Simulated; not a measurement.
# SiNH (singlet): one geometry, many settings at scale of all distances = 1.000

What do other methods and options give for SiNH (singlet) at this geometry, and how long do they take?

Computed with an electronic-structure code, Gaussian basis. Level: the settings change from run to run.

17 further runs of the same task are left out: 3 for a known fault of the program, 13 that didn't finish, 1 set aside as unsound or not needed.

### 1 What is computed

The geometry derives from a PBE0/def2-TZVP stationary point (not a proven minimum). All distances are scaled together.

3 atoms, charge 0, spin multiplicity 1.

Atoms are counted from 1 here; the program's logs count them from 0.

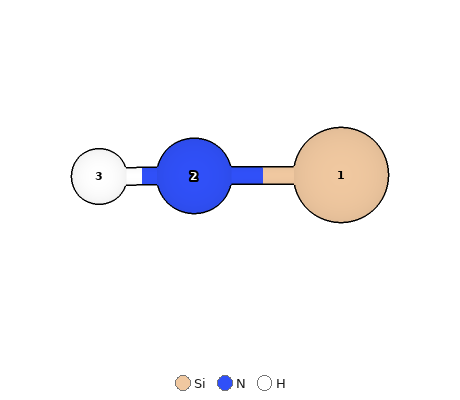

The geometry (silicon light orange, nitrogen blue, hydrogen white); atoms are numbered from 1 in the order of the file.

### 2 CCSDT on RHF/6-31G

in.yaml reads:

```yaml
crystal:
  periodic: [false, false, false]
  atoms:
    - {symbol: Si, position_ang: [0.000000, 0.000000, -1.363630]}
    - {symbol: N, position_ang: [0.000000, 0.000000, 0.182007]}
    - {symbol: H, position_ang: [0.000000, 0.000000, 1.181623]}
basis:
  gaussian: {orbitals: 6-31G}
magnetization: {spin_polarized: false}
correlation: {method: ccsdt, electrons: all, diis_vectors: 12}
```

The run is started by

```
dft run in.yaml --threads 1 --pin off --events-out ev --progress --plain --max-ram 2393MiB
```

Standard output:

```text
Functional definition: HF
  name "HF"
  cite "Fock, Z. Phys. 61, 126 (1930) doi:10.1007/BF01340294"
  parent pbe
  exchange = exact_x
  correlation = 0
503 factors; integrals over basis functions are off by at most 1.2e-7 eV
mean field evaluation 1: about -9353.6200 eV, gradient 3.8e1 eV
mean field evaluation 2: about -9353.6234 eV, gradient 3.8e1 eV
mean field evaluation 4: about -9357.1011 eV, gradient 2.1e0 eV
mean field evaluation 8: about -9357.1226 eV, gradient 2.4e-5 eV
mean field evaluation 16: about -9357.1170 eV, gradient 6.6e-2 eV
mean field -9357.12259153 eV, -343.8679127533 hartree, gradient 3.0e-6 eV, S^2 0.000000; 0 other end points of the search recorded, 0 dependent functions left out
reference -9357.12259153 eV, -343.8679127533 hartree; 11, 11 occupied and 13, 13 virtual orbitals, 503 factors
second order -4.89448596 eV of doubles, -0.00000000 eV of singles
cycle   1  -4.62719809 eV  change    2.7e-1 eV  update   1.4e-1
cycle   2  -4.99707907 eV  change   -3.7e-1 eV  update   8.3e-2
cycle   3  -5.23505092 eV  change   -2.4e-1 eV  update   2.8e-2
cycle   4  -5.22846830 eV  change    6.6e-3 eV  update   8.2e-3
cycle   5  -5.22902564 eV  change   -5.6e-4 eV  update   3.3e-3
cycle   6  -5.22883662 eV  change    1.9e-4 eV  update   1.0e-3
cycle   7  -5.22905183 eV  change   -2.2e-4 eV  update   4.3e-4
cycle   8  -5.22922256 eV  change   -1.7e-4 eV  update   1.8e-4
cycle   9  -5.22919339 eV  change    2.9e-5 eV  update   5.6e-5
cycle  10  -5.22917207 eV  change    2.1e-5 eV  update   1.8e-5
cycle  11  -5.22917458 eV  change   -2.5e-6 eV  update   5.3e-6
cycle  12  -5.22918013 eV  change   -5.6e-6 eV  update   1.9e-6
cycle  13  -5.22917960 eV  change    5.3e-7 eV  update   6.2e-7
Total energy: -9362.35177114 eV, -344.0600815593 hartree
```

Wall time 11 s (1 thread of Intel Xeon at 2.50GHz, shared host).

From the report: correlation -5.2292 eV; T1 0.017; largest double amplitude 0.11.

### 3 CCSD on RHF/6-31G*

in.yaml, as its differences from that of step 2:

```diff
@@ -7,4 +7,5 @@
 basis:
-  gaussian: {orbitals: 6-31G}
+  gaussian: {orbitals: "6-31G*"}
 magnetization: {spin_polarized: false}
-correlation: {method: ccsdt, electrons: all, diis_vectors: 12}
+correlation: {method: ccsd, electrons: valence}
+output: {forces: true}
```

Launched as before.

Standard output (excerpt; [...] marks lines left out):

```text
Functional definition: HF
  name "HF"
  cite "Fock, Z. Phys. 61, 126 (1930) doi:10.1007/BF01340294"
  parent pbe
[...]
335 factors; integrals over basis functions are off by at most 9.5e-4 eV
[...]
mean field -9358.47925658 eV, -343.9177692743 hartree, gradient 8.9e-7 eV, S^2 0.000000; 0 other end points of the search recorded, 0 dependent functions left out
6 core orbitals not correlated: weight in the atoms' cores, before any rotation towards them, 1.000 or more for the frozen orbitals, at most 0.000 for the correlated occupied ones
reference -9358.47925658 eV, -343.9177692743 hartree; 5, 5 occupied and 25, 25 virtual orbitals, 335 factors
second order -6.72650178 eV of doubles, -0.00000000 eV of singles
cycle   1  -6.70420021 eV  change    2.2e-2 eV  update   1.1e-1
[...]
cycle  10  -7.07983674 eV  change    2.8e-6 eV  update   1.7e-6
[...]
Total energy: -9365.55909332 eV, -344.1779484756 hartree
Atom 0 at     0.000000     0.000000    -1.363630 Å, force    -0.000000     0.000000    -0.747827 eV/Å
Atom 1 at     0.000000     0.000000     0.182007 Å, force     0.000000     0.000000     0.438433 eV/Å
Atom 2 at     0.000000     0.000000     1.181623 Å, force    -0.000000     0.000000     0.309395 eV/Å
Dipole moment:     0.000000    -0.000000     0.061686 e Å
```

Wall time 3.8 s (1 thread of Intel Xeon at 2.50GHz, shared host).

From the report: correlation -7.0798 eV; T1 0.025; largest double amplitude 0.08.

### 4 HF/def2-SVPD

in.yaml reads:

```yaml
crystal:
  periodic: [false, false, false]
  atoms:
    - {symbol: Si, position_ang: [0.000000, 0.000000, -1.363630]}
    - {symbol: N, position_ang: [0.000000, 0.000000, 0.182007]}
    - {symbol: H, position_ang: [0.000000, 0.000000, 1.181623]}
basis:
  gaussian: {orbitals: def2-SVPD}
magnetization: {spin_polarized: true, initial_magnetization: 0}
hamiltonian: {xc: hf}
output: {orbitals: {seedname: orbitals}}
```

Same command.

Standard output:

```text
Functional definition: HF
  name "HF"
  cite "Fock, Z. Phys. 61, 126 (1930) doi:10.1007/BF01340294"
  parent pbe
  exchange = exact_x
  correlation = 0
503 factors; integrals over basis functions are off by at most 1.3e-3 eV
mean field evaluation 1: about -9351.8447 eV, gradient 2.7e1 eV
mean field evaluation 2: about -9351.8496 eV, gradient 2.7e1 eV
mean field evaluation 4: about -9355.4151 eV, gradient 1.7e0 eV
mean field evaluation 8: about -9355.4451 eV, gradient 7.1e-2 eV
mean field evaluation 16: about -9354.9507 eV, gradient 2.6e0 eV
mean field evaluation 32: about -9355.4385 eV, gradient 2.5e-1 eV
mean field -9355.44513212 eV, -343.8062672570 hartree, gradient 2.5e-5 eV, S^2 0.000000; 0 other end points of the search recorded, 0 dependent functions left out
reference -9355.44513212 eV, -343.8062672570 hartree; 11, 11 occupied and 41, 41 virtual orbitals, 503 factors
Total energy: -9355.44513212 eV, -343.8062672570 hartree
```

It took 3.9 s on 1 thread of Intel Xeon at 2.50GHz, shared host.

From the report: ⟨S²⟩ of the determinant 0.000 (pure singlet: 0.00).

### 5 BCCD(T) on RHF/6-31G

in.yaml reads:

```yaml
crystal:
  periodic: [false, false, false]
  atoms:
    - {symbol: Si, position_ang: [0.000000, 0.000000, -1.363630]}
    - {symbol: N, position_ang: [0.000000, 0.000000, 0.182007]}
    - {symbol: H, position_ang: [0.000000, 0.000000, 1.181623]}
basis:
  gaussian: {orbitals: 6-31G}
magnetization: {spin_polarized: false}
hamiltonian: {pseudopotentials: {relativity: scalar}}
correlation: {method: bccd_t, electrons: outside_noble_gas}
output: {forces: true}
```

Same command.

Standard output (excerpt; [...] marks lines left out):

```text
Functional definition: HF
  name "HF"
  cite "Fock, Z. Phys. 61, 126 (1930) doi:10.1007/BF01340294"
  parent pbe
[...]
307 factors; integrals over basis functions are off by at most 2.4e-4 eV
[...]
mean field -9372.70350394 eV, -344.4405007231 hartree, gradient 2.2e-6 eV, S^2 0.000000; 0 other end points of the search recorded, 0 dependent functions left out
6 core orbitals not correlated: weight in the atoms' cores, before any rotation towards them, 1.000 or more for the frozen orbitals, at most 0.000 for the correlated occupied ones
reference -9372.70350394 eV, -344.4405007231 hartree; 5, 5 occupied and 13, 13 virtual orbitals, 307 factors
second order -4.76018748 eV of doubles, -0.00000000 eV of singles
cycle   1  -4.47465620 eV  change    2.9e-1 eV  update   1.2e-1
[...]
cycle  10  -4.82860646 eV  change    2.5e-6 eV  update   1.7e-6
perturbative correction -0.26240084 eV, -0.0096430529 hartree
[...]
Total energy: -9377.79451124 eV, -344.6275917905 hartree
Relativity: scalar
Atom 0 at     0.000000     0.000000    -1.363630 Å, force    -0.000000    -0.000000    -3.812552 eV/Å
Atom 1 at     0.000000     0.000000     0.182007 Å, force     0.000000     0.000000     3.398225 eV/Å
Atom 2 at     0.000000     0.000000     1.181623 Å, force     0.000000    -0.000000     0.414327 eV/Å
Dipole moment:    -0.000000     0.000000     0.120135 e Å
```

It took 3 s on 1 thread of Intel Xeon at 2.50GHz, shared host.

From the report: correlation -5.0910 eV; largest double amplitude 0.09.

### 6 BCCD(T) on RHF/6-31G

in.yaml, as its differences from that of step 5:

```diff
@@ -9,4 +9,3 @@
 magnetization: {spin_polarized: false}
-hamiltonian: {pseudopotentials: {relativity: scalar}}
 correlation: {method: bccd_t, electrons: outside_noble_gas}
-output: {forces: true}
+scf: {lower_state_search: off}
```

Launched as before.

Standard output (excerpt; [...] marks lines left out):

```text
Functional definition: HF
  name "HF"
  cite "Fock, Z. Phys. 61, 126 (1930) doi:10.1007/BF01340294"
  parent pbe
[...]
305 factors; integrals over basis functions are off by at most 2.4e-4 eV
[...]
mean field -9357.12251325 eV, -343.8679098765 hartree, gradient 2.2e-6 eV, S^2 0.000000; 0 other end points of the search recorded, 0 dependent functions left out
6 core orbitals not correlated: weight in the atoms' cores, before any rotation towards them, 1.000 or more for the frozen orbitals, at most 0.000 for the correlated occupied ones
reference -9357.12251325 eV, -343.8679098765 hartree; 5, 5 occupied and 13, 13 virtual orbitals, 305 factors
second order -4.75628268 eV of doubles, -0.00000000 eV of singles
cycle   1  -4.47268083 eV  change    2.8e-1 eV  update   1.2e-1
[...]
cycle   9  -4.82593511 eV  change   -6.3e-6 eV  update   6.2e-6
perturbative correction -0.26198081 eV, -0.0096276171 hartree
Total energy: -9362.21042916 eV, -344.0548873377 hartree
Checks for a lower state left out: stability, starts, cluster_reference, orbital_swaps, neighbouring_geometries, increment
```

Run time: 1.6 s. Hardware: 1 thread of Intel Xeon at 2.50GHz, shared host.

From the report: correlation -5.0879 eV; largest double amplitude 0.09.

### 7 CCSD(T)/6-31G

in.yaml, as its differences from that of step 6:

```diff
@@ -8,4 +8,5 @@
   gaussian: {orbitals: 6-31G}
-magnetization: {spin_polarized: false}
-correlation: {method: bccd_t, electrons: outside_noble_gas}
-scf: {lower_state_search: off}
+magnetization: {spin_polarized: true, initial_magnetization: 0}
+hamiltonian: {xc: {name: B3LYP}}
+correlation: {method: ccsd_t, electrons: all}
+output: {forces: true}
```

Same command.

Standard output (excerpt; [...] marks lines left out):

```text
Functional definition: B3LYP
  name "B3LYP"
  cite "Stephens, Devlin, Chabalowski & Frisch, J. Phys. Chem. 98, 11623 (1994) doi:10.1021/j100096a001"
  cite "Becke, Phys. Rev. A 38, 3098 (1988) doi:10.1103/PhysRevA.38.3098"
  cite "Lee, Yang & Parr, Phys. Rev. B 37, 785 (1988) doi:10.1103/PhysRevB.37.785"
  cite "Vosko, Wilk & Nusair, Can. J. Phys. 58, 1200 (1980) doi:10.1139/p80-159"
[...]
305 factors; integrals over basis functions are off by at most 2.4e-4 eV
[...]
mean field -9382.03063598 eV, -344.7832665034 hartree, gradient 7.8e-6 eV, S^2 0.000000; 0 other end points of the search recorded, 0 dependent functions left out
reference -9356.82863527 eV, -343.8571100600 hartree; 11, 11 occupied and 13, 13 virtual orbitals, 305 factors
second order -5.31228720 eV of doubles, -0.25701363 eV of singles
cycle   1  -4.84058029 eV  change    7.2e-1 eV  update   1.3e-1
[...]
cycle  10  -5.24470333 eV  change    2.6e-6 eV  update   1.0e-6
perturbative correction -0.27001539 eV, -0.0099228825 hartree
[...]
Total energy: -9362.34335399 eV, -344.0597722350 hartree
Atom 0 at     0.000000     0.000000    -1.363630 Å, force    -0.000000     0.000000    -3.884885 eV/Å
Atom 1 at     0.000000     0.000000     0.182007 Å, force    -0.000000     0.000000     3.470465 eV/Å
Atom 2 at     0.000000     0.000000     1.181623 Å, force    -0.000000    -0.000000     0.414420 eV/Å
Dipole moment:    -0.000000    -0.000000     0.121485 e Å
```

Wall time 9.6 s (1 thread of Intel Xeon at 2.50GHz, shared host).

From the report: ⟨S²⟩ of the determinant 0.000 (pure singlet: 0.00); correlation -5.5147 eV; T1 0.008; largest double amplitude 0.09. The orbitals are Kohn-Sham ones, so correlation energy and T1 don't compare with those on Hartree-Fock orbitals.

### 8 All runs side by side

Where basis and cores are those of an earlier FCI/6-31G run (-9362.2452 eV), and the state is the same kind, the miss against it is given.

```
                                level         correlated  functions  energy (eV)  from FCI (meV)   time
                   CCSDT on RHF/6-31G                all         24   -9362.3518                   11 s
                   CCSD on RHF/6-31G*            valence         36   -9365.5591                  3.8 s
                         HF/def2-SVPD                            52   -9355.4451                  3.9 s
BCCD(T) on RHF/6-31G (relativity set)  outside noble gas         24   -9377.7945                    3 s
                 BCCD(T) on RHF/6-31G  outside noble gas         24   -9362.2104            34.7  1.6 s
    CCSD(T)/6-31G (on B3LYP orbitals)                all         24   -9362.3434                  9.6 s
```

### 9 What came out

| quantity | value |
| --- | --- |
| runs | 6 |
| quickest | BCCD(T) on RHF/6-31G, 1.6 s |
| slowest | CCSDT on RHF/6-31G, 11 s |

What this shows: Total energies in different bases, with other cores or another treatment of relativity can't be set against each other. CCSDT on RHF/6-31G took 7 times as long as BCCD(T) on RHF/6-31G; the jobs differ in more than the method.
